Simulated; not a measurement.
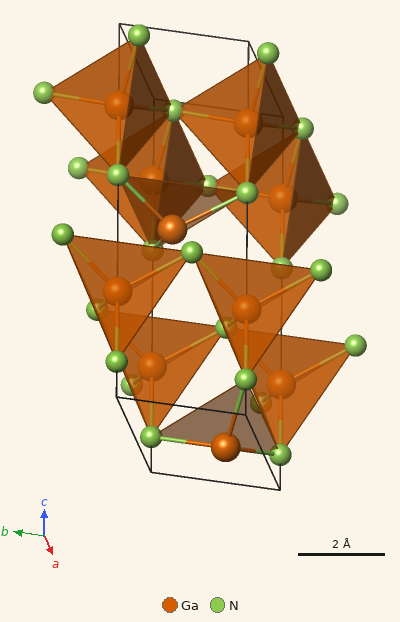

The structure (polyhedral view of the cell of the calculation, seen at an oblique angle; polyhedra are completed across the faces of the cell). An atom can appear more than once, as a periodic image.

## Single-point calculation of GaN

System: GaN (8 atoms in the cell).
Method: DFT PBE, scalar-relativistic, plane waves, PAW, no spin polarisation.

The structure derives from a Materials Project entry. It belongs to a series of runs on one base structure; here: cell sheared at random, sigma 0.03, atoms nudged by 0.01 A. Figures and captions count atoms from 1; the log counts them from 0 in places.

What the program printed:
```
Engine: dft, aarch64-unknown-linux-gnu
Pseudopotentials: kind: paw
Pseudopotential: Ga, paw, valence charge 13, recommended cutoff 420 eV (normal), Ga.paw
Pseudopotential: N, paw, valence charge 5, recommended cutoff 420 eV (normal), N.paw
Functional definition: PBE
  parameter kappa = 0.804
  parameter beta = 0.06672455060314922
  exchange = pbe_x(kappa = kappa, mu = beta*pi^2/3)
  correlation = pbe_c(beta = beta)
Crystal: 8 atoms, lattice volume = 91.195 Å³
Basis set: ecut = 420 eV, 1797 PW (Γ), exchange–correlation on 48×48×144 points (8 copies of the dense FFT grid, shifted against one another)
Bands: 44, of which v1, the nominal top of the filled ones, is band 36 counted from 1 (35 counted from 0)
Symmetry: 1 space group operations
Space group: P1 (ITA 1), of the structure as read, at distance tolerance 4.5e-5 Å
k-points: 292 of 576 (time reversal used)
Non-local potential: Ga, projectors of the file, l = 0: 2, l = 1: 2, l = 2: 3, l = 3: 1
Non-local potential: N, projectors of the file, l = 0: 2, l = 1: 2, l = 2: 1
PAW form: soft (Blöchl's): semilocal exchange-correlation on the pseudo side does not see the compensation charge
PAW one-centre angular grid: Ga, 590 points (default); XC on 64 Gauss nodes
PAW one-centre angular grid: N, 110 points (default); XC on 64 Gauss nodes
Initial density: superposition of atomic densities (neutral atoms: chi_scale 0, normalization atom), corrected by the library's trained network
Initial wavefunctions: pseudopotential atomic-orbital guess
Functional: x = pbe(κ = 0.804, μ = 0.2195149727645171), c = pbe(β = 0.06672455060314922)
SCF iter   1: F=—  HF=-16669.350541 eV  |F-HF|=—  |Δ(HF+E_count)|=         —  Δρ=2.94e-3  dr2=8.43e-3  ethr=1.77e-3  ⟨swp⟩=6.0  Hψ=46046  notcnv=0  defer=74
preconditioner: auto → Resta (q_TF=auto, 2.623 Å⁻¹)  ε∞=5.2  [insulator: Δε(μ)=1.070 eV  Ē_g=16.162 eV  σ=0.050 eV  W_gap=1.00  n_scr=36 (ndim 8)  ℏωp=33.0 eV  f_vac=0.002  D(μ)=0.00/eV (n_scr^D=0)  ε∞_Penn≈5.2]
SCF iter   2: F=—  HF=-16669.349973 eV  |F-HF|=—  |Δ(HF+E_count)|=   5.68e-4  Δρ=1.38e-3  dr2=2.23e-3  ethr=1.17e-5  ⟨swp⟩=2.2  Hψ=23416  notcnv=0  defer=277
SCF iter   3: F=—  HF=-16669.349955 eV  |F-HF|=—  |Δ(HF+E_count)|=   1.82e-5  Δρ=4.22e-4  dr2=1.97e-4  ethr=3.10e-6  ⟨swp⟩=3.0  Hψ=22517  notcnv=0  defer=141
automatic band count: iteration 3 solves 43 bands in place of 44: the levels show a gap, and the empty bands left out lie too high to hold charge; the band table lists the bands solved (type scf.n_extra_bands for more)
SCF iter   4: F=—  HF=-16669.349903 eV  |F-HF|=—  |Δ(HF+E_count)|=   5.27e-5  Δρ=1.70e-4  dr2=4.31e-5  ethr=2.73e-7  ⟨swp⟩=2.0  Hψ=22051  notcnv=0  defer=141
SCF iter   5: F=—  HF=-16669.349911 eV  |F-HF|=—  |Δ(HF+E_count)|=   8.67e-6  Δρ=5.74e-5  dr2=4.67e-6  ethr=5.98e-8  ⟨swp⟩=2.0  Hψ=21176  notcnv=0  defer=141
SCF iter   6: F=—  HF=-16669.349912 eV  |F-HF|=—  |Δ(HF+E_count)|=   5.27e-7  Δρ=1.33e-5  dr2=1.72e-7  ethr=6.49e-9  ⟨swp⟩=2.7  Hψ=21319  notcnv=0  defer=141
SCF iter   7: F=-16669.349912 eV  HF=-16669.349912 eV  |F-HF|=1.04e-7  |Δ(HF+E_count)|=   9.33e-8  Δρ=7.95e-6  dr2=3.41e-8  ethr=1.39e-10  ⟨swp⟩=8.5  Hψ=54026  notcnv=0
SCF 1 converged in 7 iterations: F = -16669.349912 eV  dr2 = 3.41e-8
  greatest PAW one-centre occupation: 0.996 electrons in one spin orbital (limit 2), on the Ga atom at site 1 (counted from 0), in its partial waves of l = 2
SCF converged after 7 iterations
Free energy (F): -16669.349912 eV
Harris-Foulkes:  -16669.349912 eV  (|F-HF|=1.04e-7)
Internal energy: -16669.349912 eV  (E = F + TS)
E sigma→0 (E₀):  -16669.349912 eV
Fermi energy:    10.481135 eV
--- Per-component energies (eV) ---
  E_band       = -19.458154
  E_kinetic    = 982.825365
  E_local      = -7660.425184  (includes V_loc(G=0)·N_el)
  E_nonlocal   = 1898.829614
  E_hartree    = 3522.677204
  E_xc         = -512.885124
  E_vxc        = -533.516162  (∫ρ·V_xc dr)
  E_paw        = -8482.768111  (= ΣΔE_a)
  E_vpaw       = -1752.528184  (= ΣTr[D̂ρ^β])
  E_aug_tail   = 0.000093  (compensation charges beyond the density's cutoff)
  E_ewald      = -6417.603769
  E_smearing   = -0.000000  (= −TS)
  E_closure    = -0.000000  (closes the sum)
  Σ components = -16669.349912   (vs F -16669.349912, Δ=0.00e0)
--- Forces (eV/Å), atoms counted from 1 ---
  atom   1  Ga     0.25202093     0.08811395     0.17785631
  atom   2  Ga     0.56850693    -0.04277831    -0.11654746
  atom   3  Ga    -0.41354499    -0.12314083    -0.11921964
  atom   4  Ga    -0.42358285     0.01655449     0.20947288
  atom   5  N      0.62660756     0.07610741     0.19304197
  atom   6  N     -0.46445260     0.00067430    -0.20771134
  atom   7  N     -0.45122884    -0.07243791    -0.08737208
  atom   8  N      0.30567273     0.05690785    -0.04949679
  max |Σ_I F_I| component: 2.39e-5 eV/Å
--- Stress (GPa, compression-positive) ---
        0.616359      -6.647417       0.101448
       -6.647417       2.774167       0.314965
        0.101448       0.314965      -0.977498
  P = ⅓ Tr σ = 0.8043 GPa (8.043 kbar)
--- Band table (eV; the first three rows and the last of 292) ---
  k-point 0: bands = ["-6.2071", "-5.8866", "-5.1856", "-5.0212", "-4.1321", "-4.1116", "-4.0950", "-4.0805", "-3.9964", "-3.9402", "-3.9367", "-3.9203", "-3.9030", "-3.8968", "-3.6781", "-3.6580", "-3.6087", "-3.5928", "-3.4364", "-3.4333", "-3.3604", "-3.3569", "-3.2793", "-2.5599", "2.9638", "5.4045", "6.3341", "8.9660", "9.0108", "9.1638", "9.1726", "9.6372", "9.6995", "9.8285", "9.8460", "9.9485", "11.0137", "13.6311", "14.0261", "14.2363", "17.4060", "17.7698", "18.3999"]
  k-point 1: bands = ["-6.1698", "-5.9476", "-5.1483", "-5.0363", "-4.1320", "-4.1116", "-4.0950", "-4.0805", "-3.9924", "-3.9436", "-3.9369", "-3.9300", "-3.9031", "-3.8991", "-3.6783", "-3.6580", "-3.6089", "-3.5930", "-3.4364", "-3.4333", "-3.3602", "-3.3568", "-3.1769", "-2.6684", "3.2004", "4.7087", "7.0962", "8.9593", "9.0000", "9.1602", "9.1660", "9.2973", "9.6407", "9.7004", "9.8288", "9.8487", "11.6195", "13.2177", "14.1800", "14.2551", "17.4415", "17.7184", "18.6580"]
  k-point 2: bands = ["-6.0730", "-6.0661", "-5.0882", "-5.0764", "-4.1320", "-4.1116", "-4.0950", "-4.0805", "-3.9858", "-3.9547", "-3.9373", "-3.9342", "-3.9032", "-3.9001", "-3.6783", "-3.6580", "-3.6089", "-3.5931", "-3.4364", "-3.4333", "-3.3602", "-3.3568", "-2.9725", "-2.8797", "3.8179", "3.8534", "8.1664", "8.2039", "8.9765", "9.0240", "9.1700", "9.1729", "9.6399", "9.6999", "9.8288", "9.8485", "12.4580", "12.4911", "14.2401", "14.2825", "17.5302", "17.6175", "19.1632"]
  k-point 291: bands = ["-5.4873", "-5.4703", "-4.7999", "-4.7674", "-4.1012", "-4.0698", "-4.0615", "-4.0264", "-3.9838", "-3.9501", "-3.7977", "-3.7609", "-3.6240", "-3.5685", "-3.5479", "-3.5364", "-3.4904", "-3.4619", "-3.3741", "-3.2965", "-2.2259", "-2.2071", "-1.6009", "-1.5566", "3.0788", "3.1194", "3.8124", "3.8518", "6.8760", "6.9039", "7.2053", "7.2157", "8.4067", "8.4501", "8.5193", "8.5519", "12.5708", "12.6126", "14.4424", "14.4614", "16.1461", "16.2138", "17.8196"]
```

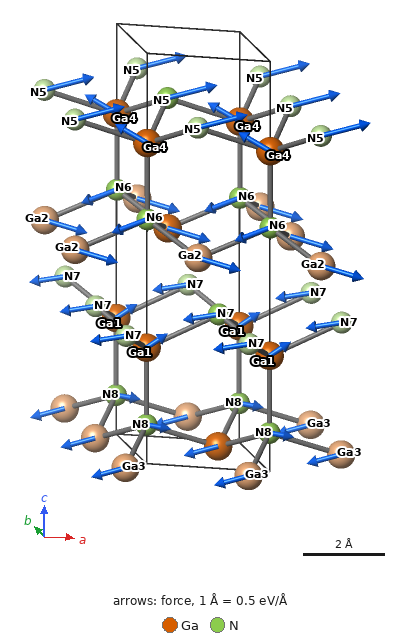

Forces on the atoms as blue arrows (ball-and-stick view of the cell of the calculation, seen slightly off an axis; neighbours outside the cell are drawn fainter; atoms are numbered from 1 in the order of the input). The largest act on N5 (0.66 eV/Å); Ga2 (0.58 eV/Å); N6 (0.51 eV/Å); Ga4 (0.47 eV/Å), among others. The geometry is not a stationary point of this energy.

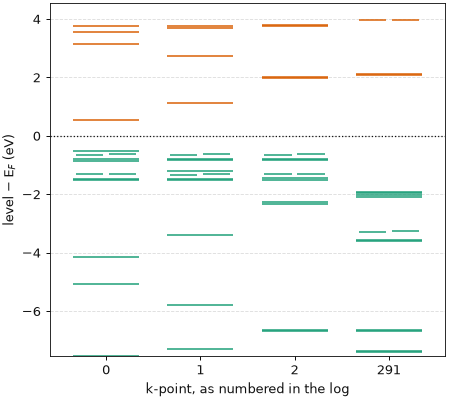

Kohn–Sham levels near the Fermi level (dotted) at the few k-points that the log prints; levels within 0.02 eV of each other stand side by side. Among these points the highest filled and lowest empty levels are 1.07 eV apart, which is the gap on the mesh.

The run was set up as follows.

Input:
```yaml
crystal:
  lattice:
    - [3.1653738727, 0.0640828084, -0.0009603062]
    - [-1.5271895963, 2.6914305179, -0.0106115945]
    - [-0.0031858205, -0.0424894295, 10.5829948463]
  atoms:
    - { symbol: Ga, position: [-0.0013188151, -0.0023312516, 0.2828529289] }
    - { symbol: Ga, position: [0.3346001101, 0.6684807833, 0.5319953181] }
    - { symbol: Ga, position: [0.6637557476, 0.3324854981, 0.0313441214] }
    - { symbol: Ga, position: [0.0011422319, -0.0023801124, 0.7816580714] }
    - { symbol: "N", position: [0.3302758639, 0.6661581915, 0.8494868648] }
    - { symbol: "N", position: [0.0037535157, 0.0021844143, 0.5952421133] }
    - { symbol: "N", position: [0.6688208561, 0.335329205, 0.3527276958] }
    - { symbol: "N", position: [-0.0010295102, 7.32718e-05, 0.0946928862] }
basis:
  ecutwfc: 420
kpoints:
  mp_grid: { grid: [12, 12, 4] }
hamiltonian:
  xc: pbe
scf:
  occupations: { method: gaussian, width: 0.05 }
output:
  forces: true
  stress: true
  eigenvalues: true
```

Launched with:
```bash
dft run input.yaml --threads 2 --pin off --max-ram 5120MiB --backend cpu --events-out ev --progress --plain --runs-dir out
```

Results in brief:

| quantity | value |
| --- | --- |
| outcome | converged |
| space group (tolerance 0.01 Å) | P1 (1) |
| electrons treated | 72 |
| free energy | −16669.3499 eV |
| Fermi energy | 10.481 eV |
| gap on the k-point mesh | 1.07 eV |
| pressure | 0.80 GPa |
| largest force (length of the vector) | 0.660 eV/Å |
| hardware | 2 threads of Arm Neoverse V1, 24 GiB of memory available, shared host |
| wall time | 60 s (CPU time 2 min) |
| peak memory | 0.98 GiB |
